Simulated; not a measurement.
Single-point calculation, with input and output: Si8N

System: Si8N (defect cell, 9 atoms in the cell).
Method: DFT LDA, scalar-relativistic, plane waves, PAW, PAW set soft_1, no spin polarisation.

The structure derives from a Materials Project entry. Figures and captions count atoms from 1; the log counts them from 0 in places.

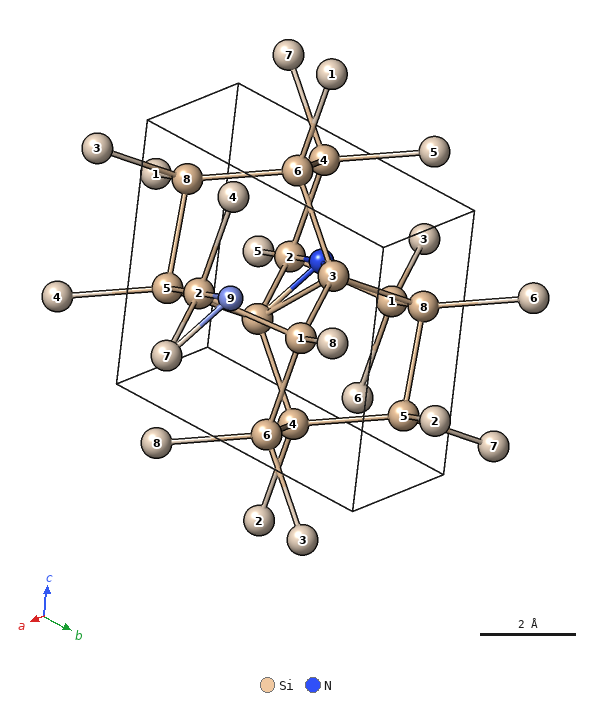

Fig. 1: The structure as given in the input (ball-and-stick view of the cell of the calculation, seen slightly off an axis; neighbours outside the cell are drawn fainter; atoms are numbered from 1 in the order of the input).

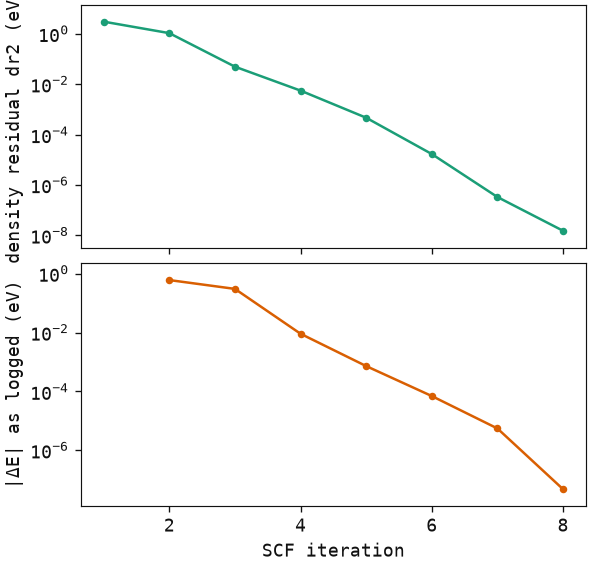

Fig. 2: Convergence of the self-consistent field: density residual dr2 and size of the energy change against the SCF iteration. The residual falls at every step.

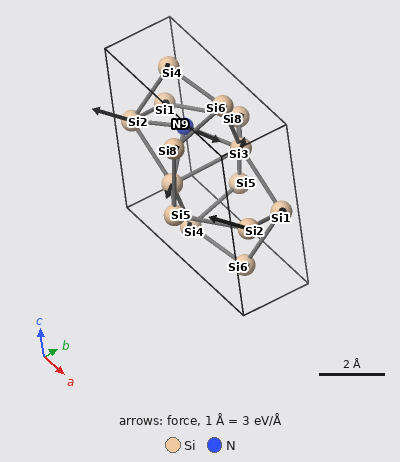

Fig. 3: Forces on the atoms as black arrows (ball-and-stick view of the cell of the calculation, seen slightly off an axis; atoms are numbered from 1 in the order of the input). The largest act on Si2 (3.90 eV/Å); N9 (3.65 eV/Å); Si7 (1.54 eV/Å). The geometry is not a stationary point of this energy.

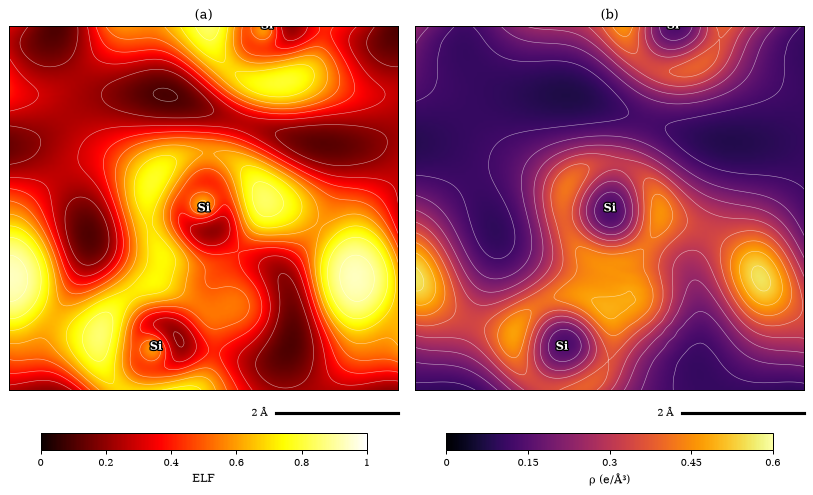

Fig. 4: (a) electron localisation function; (b) valence pseudo-density on the (11̄0) plane of the calculation cell. The section cuts through Si sites. Si–Si (2.40 Å): ρ is about 0.44 e/Å³ halfway, a local maximum along the line; the ELF peaks at about 0.65 between the atoms. Away from the nuclei the density in this plane falls to 0.07 e/Å³ at its lowest. Core electrons are frozen (PAW), so the fields are smoothed inside the atomic spheres.

The input that produced these results follows, with the program's output.

## Input file
```yaml
crystal:
  lattice:
    - [4.6579848274, 2.689288794, 1.8598059153]
    - [-4.6579848274, 2.689288794, 1.8598059153]
    - [0.0, -5.378577588, 1.8598059153]
  atoms:
    - { symbol: Si, position: [0.0230623328, 0.721416578, 0.5253456073] }
    - { symbol: Si, position: [0.9769376672, 0.278583422, 0.4746543927] }
    - { symbol: Si, position: [0.7155045384, 0.7155045384, 0.7155045384] }
    - { symbol: Si, position: [0.278583422, 0.4746543927, 0.9769376672] }
    - { symbol: Si, position: [0.4746543927, 0.9769376672, 0.278583422] }
    - { symbol: Si, position: [0.721416578, 0.5253456073, 0.0230623328] }
    - { symbol: Si, position: [0.2844954616, 0.2844954616, 0.2844954616] }
    - { symbol: Si, position: [0.5253456073, 0.0230623328, 0.721416578] }
    - { symbol: "N", position: [0.321416578, 0.5253456073, -0.3769376672] }
basis:
  ecutwfc: 420
kpoints:
  mp_grid: { grid: [6, 6, 6] }
hamiltonian:
  xc: lda
  pseudopotentials: { kind: paw, paw: { folder: soft_1 } }
scf:
  occupations: { method: gaussian, width: 0.15 }
output:
  forces: true
  stress: true
  eigenvalues: true
  write_density: true
  write_potential: true
  elf: true
  volumetric_format: npy
```

Command:
```bash
dft run input.yaml --threads 4 --pin off --max-ram 8192MiB --backend cpu --events-out ev --progress --plain --runs-dir out
```

## The program's output
```
Warning: [file] the record states the generating functional pbe (its physics header spells it `PBE`), which answers neither for hamiltonian.xc's functional nor for the lda family's — results may be inconsistent (PPs are generated against a specific XC)
Warning: [file] the record states the generating functional pbe (its physics header spells it `PBE`), which answers neither for hamiltonian.xc's functional nor for the lda family's — results may be inconsistent (PPs are generated against a specific XC)
Engine: dft, aarch64-unknown-linux-gnu
Pseudopotentials: kind: paw
Pseudopotential: Si, paw, valence charge 4, recommended cutoff 420 eV (normal), [file]
Pseudopotential: N, paw, valence charge 5, recommended cutoff 420 eV (normal), [file]
Functional definition: SPW92
  exchange = slater_x
  correlation = pw_c
Crystal: 9 atoms, lattice volume = 139.783 Å³
Basis set: ecut = 420 eV, 2737 PW (Γ)
Bands: 28, of which v1, the nominal top of the filled ones, is band 19 counted from 1 (18 counted from 0)
Symmetry: 1 space group operations
Space group: P1 (ITA 1), of the structure as read, at distance tolerance 5.2e-5 Å
k-points: 112 of 216 (time reversal used)
Non-local potential: Si, projectors of the file, l = 0: 2, l = 1: 2, l = 2: 1
Non-local potential: N, projectors of the file, l = 0: 2, l = 1: 2, l = 2: 1
PAW form: soft (Blöchl's): semilocal exchange-correlation on the pseudo side does not see the compensation charge
PAW frozen core: Si, regenerated for the run's functional, and the local potential with it (the file was generated under x = pbe(κ = 0.804, μ = 0.2195149727645171), c = pbe(β = 0.06672455060314922))
PAW frozen core: N, regenerated for the run's functional, and the local potential with it (the file was generated under x = pbe(κ = 0.804, μ = 0.2195149727645171), c = pbe(β = 0.06672455060314922))
PAW one-centre angular grid: Si, 110 points (default); XC on 64 Gauss nodes
PAW one-centre angular grid: N, 110 points (default); XC on 64 Gauss nodes
Initial density: superposition of atomic densities (chi_scale 0.1, normalization cell, long waves kept (reshape's long-wave potential 0.12 eV rms))
Initial wavefunctions: pseudopotential atomic-orbital guess
Functional: x = slater, c = lda
SCF iter   1: F=—  HF=-5239.473858 eV  |F-HF|=—  |Δ(HF+E_count)|=         —  Δρ=4.61e-2  dr2=3.06e0  ethr=3.10e-3  ⟨swp⟩=7.5  Hψ=19427  notcnv=0
preconditioner: auto → Kerker (q_TF=auto, 2.186 Å⁻¹)  [metal: Δε(μ)=0.013 eV  Ē_g=8.878 eV  σ=0.150 eV  W_gap=0.05  n_scr=18 (ndim 8)  ℏωp=19.1 eV  f_vac=0.000  D(μ)=3.68/eV (n_scr^D=18)]
SCF iter   2: F=—  HF=-5238.869673 eV  |F-HF|=—  |Δ(HF+E_count)|=   6.04e-1  Δρ=2.66e-2  dr2=1.07e0  ethr=3.10e-3  ⟨swp⟩=2.0  Hψ=4525  notcnv=0  defer=167
SCF iter   3: F=—  HF=-5238.566683 eV  |F-HF|=—  |Δ(HF+E_count)|=   3.03e-1  Δρ=6.09e-3  dr2=4.99e-2  ethr=2.90e-3  ⟨swp⟩=3.0  Hψ=5371  notcnv=0  defer=246
SCF iter   4: F=—  HF=-5238.557626 eV  |F-HF|=—  |Δ(HF+E_count)|=   9.06e-3  Δρ=1.89e-3  dr2=5.60e-3  ethr=1.35e-4  ⟨swp⟩=2.0  Hψ=4979  notcnv=0  defer=319
SCF iter   5: F=—  HF=-5238.556902 eV  |F-HF|=—  |Δ(HF+E_count)|=   7.24e-4  Δρ=4.73e-4  dr2=4.69e-4  ethr=1.51e-5  ⟨swp⟩=1.9  Hψ=4698  notcnv=0  defer=319
SCF iter   6: F=—  HF=-5238.556833 eV  |F-HF|=—  |Δ(HF+E_count)|=   6.95e-5  Δρ=8.38e-5  dr2=1.70e-5  ethr=1.27e-6  ⟨swp⟩=2.0  Hψ=4635  notcnv=0  defer=319
SCF iter   7: F=—  HF=-5238.556827 eV  |F-HF|=—  |Δ(HF+E_count)|=   5.51e-6  Δρ=1.28e-5  dr2=3.34e-7  ethr=4.60e-8  ⟨swp⟩=2.4  Hψ=5125  notcnv=0  defer=319
SCF iter   8: F=-5238.556827 eV  HF=-5238.556827 eV  |F-HF|=4.49e-9  |Δ(HF+E_count)|=   4.77e-8  Δρ=2.79e-6  dr2=1.53e-8  ethr=2.70e-10  ⟨swp⟩=16.9  Hψ=26087  notcnv=0
SCF 1 converged in 8 iterations: F = -5238.556827 eV  dr2 = 1.53e-8
  greatest PAW one-centre occupation: 0.826 electrons in one spin orbital (limit 2), on the N atom at site 8 (counted from 0), in its partial waves of l = 0
SCF converged after 8 iterations
Free energy (F): -5238.556827 eV
Harris-Foulkes:  -5238.556827 eV  (|F-HF|=4.49e-9)
Internal energy: -5238.515235 eV  (E = F + TS)
E sigma→0 (E₀):  -5238.536031 eV
Entropy (-TS):   -0.041592 eV (-4.621 meV/atom)
Fermi energy:    8.377112 eV
--- Per-component energies (eV) ---
  E_band       = 82.481199
  E_kinetic    = 470.238183
  E_local      = -479.996899  (includes V_loc(G=0)·N_el)
  E_nonlocal   = 228.456951
  E_hartree    = 184.156796
  E_xc         = -513.810749
  E_vxc        = -468.047754  (∫ρ·V_xc dr)
  E_paw        = -3997.474571  (= ΣΔE_a)
  E_vpaw       = -36.484555  (= ΣTr[D̂ρ^β])
  E_aug_tail   = 0.001156  (compensation charges beyond the density's cutoff)
  E_ewald      = -1130.840792
  E_core_change = 0.754690  (= ΣΔE_core)
  E_smearing   = -0.041592  (= −TS)
  E_closure    = 0.000000  (closes the sum)
  Σ components = -5238.556827   (vs F -5238.556827, Δ=0.00e0)
--- Forces (eV/Å), atoms counted from 1 ---
  atom   1  Si    -0.75112513     0.54628959     0.15158577
  atom   2  Si    -1.03016602    -2.52035919    -2.79158659
  atom   3  Si    -0.37144281    -0.68045880     0.78856539
  atom   4  Si    -0.03028417    -0.52662419    -0.02495644
  atom   5  Si    -0.18261779    -0.04685672    -0.33783752
  atom   6  Si     0.48935999    -0.16840142     0.47222185
  atom   7  Si     0.66438214     0.76433992    -1.15924135
  atom   8  Si    -0.27857631     0.23895014     0.57802038
  atom   9  N      1.49049015     2.39312410     2.32325110
  max |Σ_I F_I| component: 2.26e-5 eV/Å
--- Stress (GPa, compression-positive) ---
        6.506853       0.318025       2.819003
        0.318025       8.112263       2.400142
        2.819003       2.400143       8.411003
  P = ⅓ Tr σ = 7.6767 GPa (76.767 kbar)
--- Band table (eV; the first three rows and the last of 112) ---
  k-point 0: bands = ["-9.8819", "-3.3762", "-2.2794", "-0.9444", "-0.6733", "0.4327", "1.1649", "1.3390", "2.5045", "2.7427", "3.3409", "3.4996", "3.8966", "5.2021", "5.7359", "6.3206", "7.3229", "8.1171", "8.7620", "9.0184", "10.2134", "11.0897", "11.7537", "12.2014", "12.7283", "13.0019", "13.2281", "13.9964"]
  k-point 1: bands = ["-9.8662", "-3.3581", "-2.3718", "-1.2075", "-0.6525", "0.3378", "1.0837", "1.6201", "2.2551", "2.8718", "3.5441", "4.0232", "4.5573", "4.9948", "5.6467", "5.9128", "7.6860", "8.0077", "8.5472", "8.9217", "10.7205", "11.0991", "11.3183", "11.7772", "12.1895", "12.7987", "13.2574", "13.4529"]
  k-point 2: bands = ["-9.8345", "-3.2659", "-2.5799", "-1.6660", "-0.8163", "0.3748", "1.1300", "1.9019", "2.5607", "2.9256", "3.8211", "4.1437", "4.8255", "5.5480", "6.0079", "6.2767", "7.0758", "7.9288", "8.5627", "9.0727", "9.7074", "10.1736", "11.2676", "11.3997", "11.7888", "12.4894", "12.9114", "13.2414"]
  k-point 111: bands = ["-9.7807", "-3.1794", "-2.4301", "-2.1270", "-0.9669", "-0.8069", "1.6314", "2.0115", "2.5530", "2.7219", "4.5521", "4.9641", "5.3575", "5.4651", "6.8456", "7.4611", "7.6960", "8.0099", "8.6967", "9.3626", "10.3964", "10.9647", "11.0150", "11.1695", "11.4470", "11.6284", "11.8966", "12.2127"]
```

## Results in brief

```tsv
quantity	value
outcome	converged
electrons treated	37
free energy	−5238.5568 eV
Fermi energy	8.377 eV
gap on the k-point mesh	none (metallic)
pressure	7.68 GPa
largest force (length of the vector)	3.900 eV/Å
hardware	4 threads of Arm Neoverse V2, 24 GiB of memory available, shared host
wall time	14 s (CPU time 55 s)
peak memory	0.6 GiB
```

## Remarks

Warnings of the run: the PAW datasets were made with another functional. The cell holds an odd number of electrons but the run has no spin polarisation, so it comes out as a metal.
